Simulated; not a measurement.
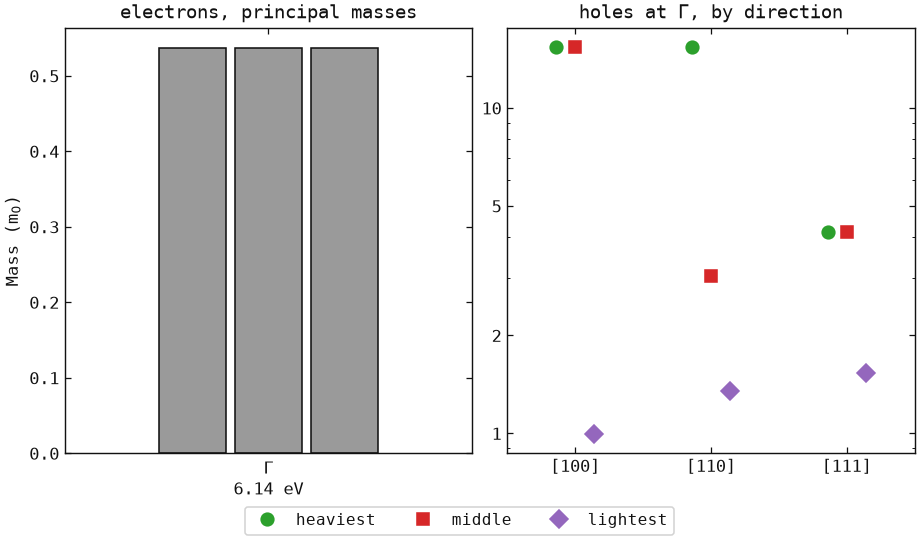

Effective masses at the band extrema of rocksalt KF, space group Fm-3m (No. 225), 2 atoms in the primitive cell, in a cell relaxed beforehand (cubic a = 5.308 Å), in units of the free-electron mass, from finite differences of the levels. Left, the three principal masses of each conduction valley, with its energy above the valence top; right, the masses of the bands that meet at the valence top.

Level of theory: PBEsol, all-electron LAPW, no spin polarisation, no spin-orbit coupling, 8×8×8 k mesh.

**What are the masses of the lowest valley?**

It lies at Γ, 6.14 eV above the valence top, and is isotropic with m* = 0.537.

**How do the hole masses depend on direction?**

Along [100] 15.4, 15.4 and 0.996; along [110] 15.4, 3.05 and 1.35; along [111] 4.16, 4.16 and 1.53.

Not shown: another valence maximum at X, 0.051 eV under the top.

LDA, GGA and most meta-GGA functionals understate gaps. Without spin-orbit coupling the bands that meet at the top aren't the heavy and light holes of experiment. An understated gap makes light masses too light.

Time and hardware: a run of the calculation behind this (2 atoms in its input) needed 2.4 s of wall time on one thread of Intel Xeon 6975P-C (Granite Rapids), with a peak memory of 0.29 GiB. The host was shared, so the time is rough. The program was a development build.
